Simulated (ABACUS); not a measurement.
**Band-structure run, with input and output: PtS (part 1 of 2)**

System: PtS (P4₂/mmc, 4 atoms in the cell).
Method: Kohn-Sham DFT of a periodic cell, PBEsol, SG15 ONCV 1.2 PBE, no spin polarisation (ABACUS 3.10.1).

The structure derives from a Materials Project entry. It belongs to a series of runs on one base structure; here: bands on the converged density.

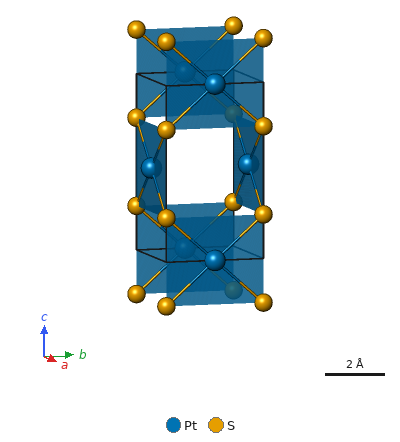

Figure 1. The structure as given in the input (polyhedral view of the cell of the calculation, seen slightly off an axis; polyhedra are completed across the faces of the cell). An atom can appear more than once, as a periodic image.

## Input
```
INPUT_PARAMETERS
suffix              PtS
calculation         nscf
basis_type          pw
pseudo_dir          ./
symmetry            -1
dft_functional      pbesol
ecutwfc             84.0
pseudo_rcut         7
nspin               1
nbands              35
ks_solver           dav
smearing_method     fd
smearing_sigma      0.00367493
scf_thr             1e-08
scf_nmax            100
mixing_type         broyden
mixing_beta         0.7
init_chg            file
pw_diag_thr         1e-07
out_band            1
kpar                4
```

## File STRU
```
ATOMIC_SPECIES
Pt 195.0840 Pt_ONCV_PBE-1.2.upf
S 32.0600 S_ONCV_PBE-1.2.upf

LATTICE_CONSTANT
1.8897261246

LATTICE_VECTORS
3.4944617300 0.0000000000 0.0000000000
0.0000000000 3.4944617300 0.0000000000
0.0000000000 0.0000000000 6.1162938900

ATOMIC_POSITIONS
Direct

Pt
0.0
2
0.0000000000 0.5000000000 0.0000000000 1 1 1
0.5000000000 0.0000000000 0.5000000000 1 1 1

S
0.0
2
0.0000000000 0.0000000000 0.2500000000 1 1 1
0.0000000000 0.0000000000 0.7500000000 1 1 1
```

## File KPT
```
K_POINTS
12
Line
0.00000000 0.00000000 0.00000000 10 // G
0.00000000 0.50000000 0.00000000 10 // X
0.50000000 0.50000000 0.00000000 10 // M
0.00000000 0.00000000 0.00000000 10 // G
0.00000000 0.00000000 0.50000000 10 // Z
0.00000000 0.50000000 0.50000000 10 // R
0.50000000 0.50000000 0.50000000 10 // A
0.00000000 0.00000000 0.50000000 1 // Z
0.00000000 0.50000000 0.00000000 10 // X
0.00000000 0.50000000 0.50000000 1 // R
0.50000000 0.50000000 0.00000000 10 // M
0.50000000 0.50000000 0.50000000 1 // A
```

Hardware: 4 threads of Intel Xeon (Granite Rapids), 32 GiB of memory available, shared host.

Launched with:
```bash
OMP_NUM_THREADS=1 mpirun -np 4 abacus > log
```

## Log
```
ABACUS v3.10.1

               Atomic-orbital Based Ab-initio Computation at UStc

 ------------------------------------------------------------------------------------

 READING GENERAL INFORMATION
                           global_out_dir = OUT.PtS/
                           global_in_card = INPUT
                               pseudo_dir = ./
                              orbital_dir =
                                    DSIZE = 4
                                    GSIZE = 1

 READING UNITCELL INFORMATION
                                    ntype = 2
                  lattice constant (Bohr) = 1.88973
              lattice constant (Angstrom) = 1

 READING ATOM TYPE 1
                               atom label = Pt
                      L=0, number of zeta = 1
                      L=1, number of zeta = 1
                      L=2, number of zeta = 1
             number of atom for this type = 2

 READING ATOM TYPE 2
                               atom label = S
                      L=0, number of zeta = 1
                      L=1, number of zeta = 1
                      L=2, number of zeta = 1
             number of atom for this type = 2

                        TOTAL ATOM NUMBER = 4
DIRECT COORDINATES
    atom                   x                   y                   z     mag                  vx                  vy                  vz
taud_Pt1            0.0000000000        0.5000000000        0.0000000000  0.0000        0.0000000000        0.0000000000        0.0000000000
taud_Pt2            0.5000000000        0.0000000000        0.5000000000  0.0000        0.0000000000        0.0000000000        0.0000000000
taud_S1            0.0000000000        0.0000000000        0.2500000000  0.0000        0.0000000000        0.0000000000        0.0000000000
taud_S2            0.0000000000        0.0000000000        0.7500000000  0.0000        0.0000000000        0.0000000000        0.0000000000

                          Volume (Bohr^3) = 504.017
                             Volume (A^3) = 74.6876

 Lattice vectors: (Cartesian coordinate: in unit of a_0)
             +3.49446                  +0                  +0
                   +0            +3.49446                  +0
                   +0                  +0            +6.11629
 Reciprocal vectors: (Cartesian coordinate: in unit of 2 pi/a_0)
            +0.286167                  -0                  +0
                   -0           +0.286167                  -0
                   +0                  -0           +0.163498
 The esolver type has been set to : ksdft_pw

                PAO radial cut off (Bohr) = 7

 Read in pseudopotential file is Pt_ONCV_PBE-1.2.upf
                     pseudopotential type = NC
          exchange-correlation functional = PBE
                 nonlocal core correction = 0
                        valence electrons = 18
                                     lmax = 3
                           number of zeta = 0
                     number of projectors = 8
                           L of projector = 0
                           L of projector = 0
                           L of projector = 1
                           L of projector = 1
                           L of projector = 2
                           L of projector = 2
                           L of projector = 3
                           L of projector = 3
 XC functional updated to : pbesol
          exchange-correlation functional = PBESOL
                PAO radial cut off (Bohr) = 7

 Read in pseudopotential file is S_ONCV_PBE-1.2.upf
                     pseudopotential type = NC
          exchange-correlation functional = PBE
                 nonlocal core correction = 0
                        valence electrons = 6
                                     lmax = 1
                           number of zeta = 0
                     number of projectors = 4
                           L of projector = 0
                           L of projector = 0
                           L of projector = 1
                           L of projector = 1
 XC functional updated to : pbesol
          exchange-correlation functional = PBESOL
     initial pseudo atomic orbital number = 0

 SETUP THE ELECTRONS NUMBER
            electron number of element Pt = 18
      total electron number of element Pt = 36
             electron number of element S = 6
       total electron number of element S = 12
            AUTOSET number of electrons:  = 48
                           occupied bands = 24
                                   NBANDS = 35
                                   NLOCAL = 36

%%%%%%%%%%%%%%%%%%%%%%%%%%%%%%%%%%%%%%%%%%%%%%%%%%%%%%%%%%%%%%%%%%%%%%%%%%%%%%%%%%%%%%%%%%%%%%%%%%%%%%%%%%
 Warning: the number of valence electrons in pseudopotential > 10 for Pt: [Xe] 4f14 5d9 6s1
 Pseudopotentials with additional electrons can yield (more) accurate outcomes, but may be less efficient.
 If you're confident that your chosen pseudopotential is appropriate, you can safely ignore this warning.
%%%%%%%%%%%%%%%%%%%%%%%%%%%%%%%%%%%%%%%%%%%%%%%%%%%%%%%%%%%%%%%%%%%%%%%%%%%%%%%%%%%%%%%%%%%%%%%%%%%%%%%%%%

 SETUP THE PLANE WAVE BASIS
 energy cutoff for charge/potential (unit:Ry) = 336
            fft grid for charge/potential = [ 40, 40, 72 ]
                        fft grid division = [ 1, 1, 1 ]
        big fft grid for charge/potential = [ 40, 40, 72 ]
                                     nbxx = 115200
                                     nrxx = 115200

 SETUP PLANE WAVES FOR CHARGE/POTENTIAL
                    number of plane waves = 52355
                         number of sticks = 1177

 PARALLEL PW FOR CHARGE/POTENTIAL
     PROC   COLUMNS(POT)             PW
        1           1177          52355
 --------------- sum -------------------
        1           1177          52355
                            number of |g| = 3243
                                  max |g| = 30.3822
                                  min |g| = 0

----------- Double Check Mixing Parameters Begin ------------
mixing_type: broyden
mixing_beta: 0.7
mixing_gg0: 1
mixing_gg0_min: 0.1
mixing_ndim: 8
----------- Double Check Mixing Parameters End ------------

 SETUP K-POINTS
                                    nspin = 1
                                   nkstot = 93
K-POINTS DIRECT COORDINATES
 KPOINTS    DIRECT_X    DIRECT_Y    DIRECT_Z  WEIGHT
       1  0.00000000  0.00000000  0.00000000  1.0000
       2  0.00000000  0.05000000  0.00000000  1.0000
       3  0.00000000  0.10000000  0.00000000  1.0000
       4  0.00000000  0.15000000  0.00000000  1.0000
       5  0.00000000  0.20000000  0.00000000  1.0000
       6  0.00000000  0.25000000  0.00000000  1.0000
       7  0.00000000  0.30000000  0.00000000  1.0000
       8  0.00000000  0.35000000  0.00000000  1.0000
       9  0.00000000  0.40000000  0.00000000  1.0000
      10  0.00000000  0.45000000  0.00000000  1.0000
      11  0.00000000  0.50000000  0.00000000  1.0000
      12  0.05000000  0.50000000  0.00000000  1.0000
      13  0.10000000  0.50000000  0.00000000  1.0000
      14  0.15000000  0.50000000  0.00000000  1.0000
      15  0.20000000  0.50000000  0.00000000  1.0000
      16  0.25000000  0.50000000  0.00000000  1.0000
      17  0.30000000  0.50000000  0.00000000  1.0000
      18  0.35000000  0.50000000  0.00000000  1.0000
      19  0.40000000  0.50000000  0.00000000  1.0000
      20  0.45000000  0.50000000  0.00000000  1.0000
      21  0.50000000  0.50000000  0.00000000  1.0000
      22  0.45000000  0.45000000  0.00000000  1.0000
      23  0.40000000  0.40000000  0.00000000  1.0000
      24  0.35000000  0.35000000  0.00000000  1.0000
      25  0.30000000  0.30000000  0.00000000  1.0000
      26  0.25000000  0.25000000  0.00000000  1.0000
      27  0.20000000  0.20000000  0.00000000  1.0000
      28  0.15000000  0.15000000  0.00000000  1.0000
      29  0.10000000  0.10000000  0.00000000  1.0000
      30  0.05000000  0.05000000  0.00000000  1.0000
[... 63 further k points ...]

           k-point number in this process = 24
       minimum distributed K point number = 23

[... K-POINTS CARTESIAN COORDINATES: 24 rows ...]

[... K-POINTS DIRECT COORDINATES: 24 rows ...]

 SETUP PLANE WAVES FOR WAVE FUNCTIONS
     energy cutoff for wavefunc (unit:Ry) = 84
              fft grid for wave functions = [ 40, 40, 72 ]
                    number of plane waves = 8121
                         number of sticks = 341

 PARALLEL PW FOR WAVE FUNCTIONS
     PROC   COLUMNS(POT)             PW
        1            341           8121
 --------------- sum -------------------
        1            341           8121

 SETUP NONLOCAL PSEUDOPOTENTIALS IN PLANE WAVE BASIS
 Pt non-local projectors:
 projector 1 L=0
 projector 2 L=0
 projector 3 L=1
 projector 4 L=1
 projector 5 L=2
 projector 6 L=2
 projector 7 L=3
 projector 8 L=3
 S non-local projectors:
 projector 1 L=0
 projector 2 L=0
 projector 3 L=1
 projector 4 L=1
      TOTAL NUMBER OF NONLOCAL PROJECTORS = 80

 Init Non-Local PseudoPotential table :
 Init Non-Local-Pseudopotential done.

                                     npwx = 6605

 -------------------------------------------
 NONSELF-CONSISTENT
 -------------------------------------------
                                 init_chg = file
 try to read charge from file
 Read in the charge density: OUT.PtS//PtS-CHARGE-DENSITY.restart

 PW ALGORITHM --------------- ION=   1  ELEC=   1--------------------------------

 k(1/93) Iter steps (avg)=26 threshold=1e-07

 k(2/93) Iter steps (avg)=29 threshold=1e-07
 k(3/93) Iter steps (avg)=32 threshold=1e-07
 k(4/93) Iter steps (avg)=26 threshold=1e-07
 k(5/93) Iter steps (avg)=25 threshold=1e-07
 k(6/93) Iter steps (avg)=24 threshold=1e-07
 k(7/93) Iter steps (avg)=23 threshold=1e-07
 k(8/93) Iter steps (avg)=23 threshold=1e-07
 k(9/93) Iter steps (avg)=23 threshold=1e-07
 k(10/93) Iter steps (avg)=23 threshold=1e-07
 k(11/93) Iter steps (avg)=24 threshold=1e-07
 k(12/93) Iter steps (avg)=27 threshold=1e-07
 k(13/93) Iter steps (avg)=27 threshold=1e-07
 k(14/93) Iter steps (avg)=25 threshold=1e-07
 k(15/93) Iter steps (avg)=25 threshold=1e-07
 k(16/93) Iter steps (avg)=27 threshold=1e-07
 k(17/93) Iter steps (avg)=27 threshold=1e-07
 k(18/93) Iter steps (avg)=26 threshold=1e-07
 k(19/93) Iter steps (avg)=27 threshold=1e-07
 k(20/93) Iter steps (avg)=24 threshold=1e-07
 k(21/93) Iter steps (avg)=24 threshold=1e-07
 k(22/93) Iter steps (avg)=27 threshold=1e-07
 k(23/93) Iter steps (avg)=25 threshold=1e-07
 k(24/93) Iter steps (avg)=25 threshold=1e-07
[... levels at 24 k points of this process ...]

 Density error is 0.00000000000
                          Error Threshold = 1.00000000000e-07
```

Cost: the ABACUS run behind this (4 atoms in its input, one SCF iteration) took 41 s on 4 MPI ranks of Intel Xeon 6975P-C (Granite Rapids). The machine was shared with other jobs, which can slow a run.
